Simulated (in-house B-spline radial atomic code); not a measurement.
# Pb⁸⁰⁺: excited configurations in jj coupling

Aim: the energies of several excited configurations of Pb⁸⁰⁺ above a reference configuration, each from its own self-consistent run.

Method: Dirac-Hartree-Fock, average of configuration, Fermi nucleus, basis-set limit. Code: in-house B-spline radial atomic code version 1.

### 1 The system

```
element       : lead (Z = 82)
charge        : +80
electrons     : 2
configuration : 1s2
Hamiltonian   : Dirac-Coulomb
nucleus       : Fermi, rms radius 5.501 fm
```

Settings of the run:

```ini
Z = 82
electrons = 2.0
configuration = 1s2
hamiltonian = dirac
method = hf
spin_polarised = False
nucleus = fermi
rms_radius = 5.5012
mass_number = 208
atomic_mass = 207.976652005
speed_of_light = 137.035999084
```

The reference is known from an earlier run: -7401.263649 hartree in all. Up to eight levels, counted from the top:

```csv
orbital,occupation,energy (eV),<r> (bohr)
1s1/2,2,-99886.7,0.01597
```

### 2 Configuration 1s1 4s1

The settings differ from step 1 so:

```diff
@@ -2,3 +2,3 @@
 electrons = 2.0
-configuration = 1s2
+configuration = 1s1 4s1
 hamiltonian = dirac
```

Main fields of the result record, rounded:

```text
{
  "status": "converged",
  "scf [iteration, energy, orbital gradient]": [
    [1, -3952.92903119, 45.3],
    [2, -3953.81807672, 1.09],
    [3, -3953.81545327, 0.465],
    [4, -3953.81497158, 0.21],
    [5, -3953.81519132, 0.0554],
    [6, -3953.81523975, 0.0246],
    [7, -3953.81524343, 0.0264],
    [8, -3953.81524424, 0.00351],
    [9, -3953.81524425, 0.000729],
    [10, -3953.81524426, 7.81e-05],
    [11, -3953.81524426, 1.94e-05],
    [12, -3953.81524426, 1.47e-06],
    [13, -3953.81524426, 4.2e-07]
  ],
  "energy [hartree]": {"total": -3953.81524426, "kinetic": 4907.70149826, "nuclear": -8866.63585111, "coulomb": 5.17508318478, "exact_exchange": -0.0559745881842},
  "breit [hartree]": {"gaunt": 0.02366745, "retardation": -0.007509473, "frequency_dependence": 0.0007326345},
  "qed [hartree]": {"self_energy": 8.48089, "uehling": -1.899633, "wichmann_kroll": 0.0873063},
  "recoil [hartree]": 0.01042898,
  "total_with_corrections [hartree]": -3947.11936075,
  "orbitals [hartree, bohr; first row names the columns]": [
    ["name", "occ", "eps", "<r>"],
    ["1s1/2", 1.0, -3715.0083, 0.016461],
    ["4s1/2", 1.0, -233.6878, 0.27001]
  ],
  "sum_r [bohr^k]": {"-1": 108.155, "1": 0.2864689, "2": 0.08318661},
  "energy_minus_base [hartree]": 3447.4484,
  "energy_minus_base_with_corrections [hartree]": 3432.93688
}
```

Wall time 0.18 s (1 thread, shared host).

energy_minus_base is the energy less that of the reference run.

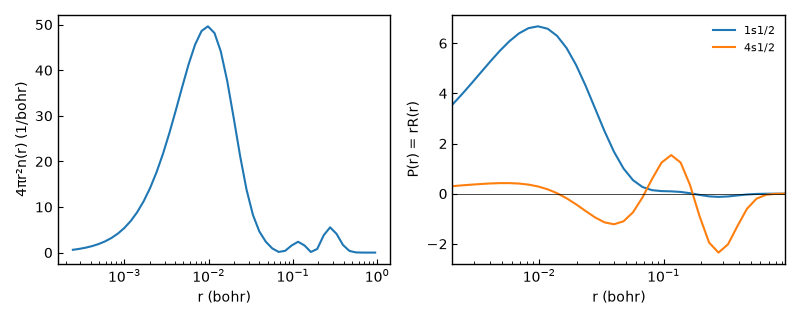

Radial density (left) and the radial functions of 1s1/2, 4s1/2 (right).

On the record's full grid the radial density has clear maxima near r = 0.0098, 0.12, 0.28 bohr.

### 3 Run with 1s1 5f+1

In configurations, a minus sign after the shell means j = l − 1/2 and a plus sign j = l + 1/2; the count of electrons follows.

The settings differ from step 2 so:

```diff
@@ -2,3 +2,3 @@
 electrons = 2.0
-configuration = 1s1 4s1
+configuration = 1s1 5f+1
 hamiltonian = dirac
```

Results of the run:

```text
{
  "status": "converged",
  "scf [iteration, energy, orbital gradient]": [
    [1, -3861.91572299, 2.65],
    [2, -3862.7244177, 5.89e-06],
    [3, -3862.7244177, 2.95e-06],
    [4, -3862.7244177, 1.47e-06],
    [5, -3862.7244177, 3.25e-09]
  ],
  "energy [hartree]": {"total": -3862.7244177, "kinetic": 4775.88334168, "nuclear": -8641.89376786, "coulomb": 3.2860502398, "exact_exchange": -4.17641380466e-05},
  "breit [hartree]": {"gaunt": 1.873599e-05, "retardation": -6.339324e-06, "frequency_dependence": 3.389826e-06},
  "qed [hartree]": {"self_energy": 8.318725, "uehling": -1.86326, "wichmann_kroll": 0.0857042},
  "recoil [hartree]": 0.01018871,
  "total_with_corrections [hartree]": -3856.17304467,
  "orbitals [hartree, bohr; first row names the columns]": [
    ["name", "occ", "eps", "<r>"],
    ["1s1/2", 1.0, -3727.2908, 0.015881],
    ["5f7/2", 1.0, -132.14765, 0.38471]
  ],
  "sum_r [bohr^k]": {"-1": 105.4137, "1": 0.4005916, "2": 0.1684189},
  "energy_minus_base [hartree]": 3538.53923,
  "energy_minus_base_with_corrections [hartree]": 3523.8832
}
```

Wall time 0.13 s (1 thread, shared host).

### 4 Run with 1s1 2s1

The settings differ from step 3 so:

```diff
@@ -2,3 +2,3 @@
 electrons = 2.0
-configuration = 1s1 5f+1
+configuration = 1s1 2s1
 hamiltonian = dirac
```

Results of the run:

```text
{
  "status": "converged",
  "scf [iteration, energy, orbital gradient]": [
    [1, -4667.49210685, 209.0],
    [2, -4669.2063272, 35.4],
    [3, -4669.38400096, 20.6],
    [4, -4669.4357067, 11.2],
    [5, -4669.46169377, 0.488],
    [6, -4669.4633307, 0.169],
    [7, -4669.46370972, 0.0261],
    [8, -4669.46371908, 0.00531],
    [9, -4669.46372006, 0.000339],
    [10, -4669.46372007, 0.000164],
    [11, -4669.46372007, 3.05e-05],
    [12, -4669.46372007, 9.6e-06],
    [13, -4669.46372007, 6.18e-07]
  ],
  "energy [hartree]": {"total": -4669.46372007, "kinetic": 5865.97194907, "nuclear": -10553.734237, "coulomb": 18.4642825008, "exact_exchange": -0.165714667184},
  "breit [hartree]": {"gaunt": 0.115657, "retardation": -0.06024907, "frequency_dependence": 0.002539659},
  "qed [hartree]": {"self_energy": 9.62485, "uehling": -2.160176, "wichmann_kroll": 0.09889674},
  "recoil [hartree]": 0.01231664,
  "total_with_corrections [hartree]": -4661.82988522,
  "orbitals [hartree, bohr; first row names the columns]": [
    ["name", "occ", "eps", "<r>"],
    ["1s1/2", 1.0, -3544.6837, 0.015564],
    ["2s1/2", 1.0, -1106.4815, 0.063701]
  ],
  "sum_r [bohr^k]": {"-1": 128.733, "1": 0.07926522, "2": 0.005148393},
  "energy_minus_base [hartree]": 2731.79993,
  "energy_minus_base_with_corrections [hartree]": 2718.22635
}
```

It took 0.22 s on 1 thread, shared host.

### 5 Run with 1s1 4d+1

The settings differ from step 4 so:

```diff
@@ -2,3 +2,3 @@
 electrons = 2.0
-configuration = 1s1 2s1
+configuration = 1s1 4d+1
 hamiltonian = dirac
```

Results of the run:

```text
{
  "status": "converged",
  "scf [iteration, energy, orbital gradient]": [
    [1, -3937.47373896, 2.65],
    [2, -3938.28202826, 0.00012],
    [3, -3938.28202827, 6e-05],
    [4, -3938.28202827, 3e-05],
    [5, -3938.28202827, 2.83e-08]
  ],
  "energy [hartree]": {"total": -3938.28202827, "kinetic": 4855.00707715, "nuclear": -8798.47805572, "coulomb": 5.192940691, "exact_exchange": -0.00399039678782},
  "breit [hartree]": {"gaunt": 0.002041596, "retardation": -0.0006723437, "frequency_dependence": 0.0002941894},
  "qed [hartree]": {"self_energy": 8.325086, "uehling": -1.863251, "wichmann_kroll": 0.08570411},
  "recoil [hartree]": 0.010388,
  "total_with_corrections [hartree]": -3931.72243784,
  "orbitals [hartree, bohr; first row names the columns]": [
    ["name", "occ", "eps", "<r>"],
    ["1s1/2", 1.0, -3725.3878, 0.015881],
    ["4d5/2", 1.0, -207.70526, 0.25443]
  ],
  "sum_r [bohr^k]": {"-1": 107.3233, "1": 0.2703113, "2": 0.07455082},
  "energy_minus_base [hartree]": 3462.98162,
  "energy_minus_base_with_corrections [hartree]": 3448.3338
}
```

It took 0.13 s on 1 thread, shared host.

### 6 1s1 5s1

The settings differ from step 5 so:

```diff
@@ -2,3 +2,3 @@
 electrons = 2.0
-configuration = 1s1 4d+1
+configuration = 1s1 5s1
 hamiltonian = dirac
```

Results of the run:

```text
{
  "status": "converged",
  "scf [iteration, energy, orbital gradient]": [
    [1, -3870.5609904, 32.1],
    [2, -3871.40711189, 1.08],
    [3, -3871.40585303, 0.482],
    [4, -3871.4056265, 0.205],
    [5, -3871.40571015, 0.0417],
    [6, -3871.40572898, 0.0155],
    [7, -3871.4057303, 0.0145],
    [8, -3871.4057305, 0.0028],
    [9, -3871.40573051, 0.000619],
    [10, -3871.40573051, 5.68e-05],
    [11, -3871.40573051, 1.58e-05],
    [12, -3871.40573051, 1.36e-06],
    [13, -3871.40573051, 2.59e-07]
  ],
  "energy [hartree]": {"total": -3871.40573051, "kinetic": 4804.93033415, "nuclear": -8679.62990509, "coulomb": 3.3235701796, "exact_exchange": -0.0297297394453},
  "breit [hartree]": {"gaunt": 0.01248309, "retardation": -0.003787789, "frequency_dependence": 0.0003690574},
  "qed [hartree]": {"self_energy": 8.400182, "uehling": -1.881599, "wichmann_kroll": 0.08651116},
  "recoil [hartree]": 0.0102116,
  "total_with_corrections [hartree]": -3864.78136048,
  "orbitals [hartree, bohr; first row names the columns]": [
    ["name", "occ", "eps", "<r>"],
    ["1s1/2", 1.0, -3722.5103, 0.01635],
    ["5s1/2", 1.0, -145.60164, 0.42934]
  ],
  "sum_r [bohr^k]": {"-1": 105.8742, "1": 0.4456867, "2": 0.2079753},
  "energy_minus_base [hartree]": 3529.85792,
  "energy_minus_base_with_corrections [hartree]": 3515.27488
}
```

Wall time 0.18 s (1 thread, shared host).

### 7 All configurations in order

| net move | configuration | energy above the reference (eV) | with Breit, QED, recoil (eV) | largest <r> (bohr) |
| --- | --- | --- | --- | --- |
| 1s → 2s | 1s1 2s1 | 74336.1 | 73966.7 | 0.0637 |
| 1s → 4s | 1s1 4s1 | 93809.9 | 93415.0 | 0.270 |
| 1s → 4d5/2 | 1s1 4d+1 | 94232.5 | 93833.9 | 0.254 |
| 1s → 5s | 1s1 5s1 | 96052.3 | 95655.5 | 0.429 |
| 1s → 5f7/2 | 1s1 5f+1 | 96288.6 | 95889.7 | 0.385 |

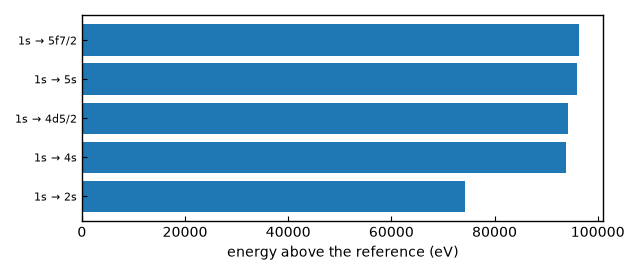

Energy of each configuration above the reference.

**Reading.** At the bottom stands 1s → 2s (74336.1 eV), at the top 1s → 5f7/2 (96288.6 eV). Two partly filled shells share a symmetry and can mix in the average, which may lower the energy, for: 1s → 2s; 1s → 4s; 1s → 5s. These are averages over configurations, without correlation, not spectroscopic levels.
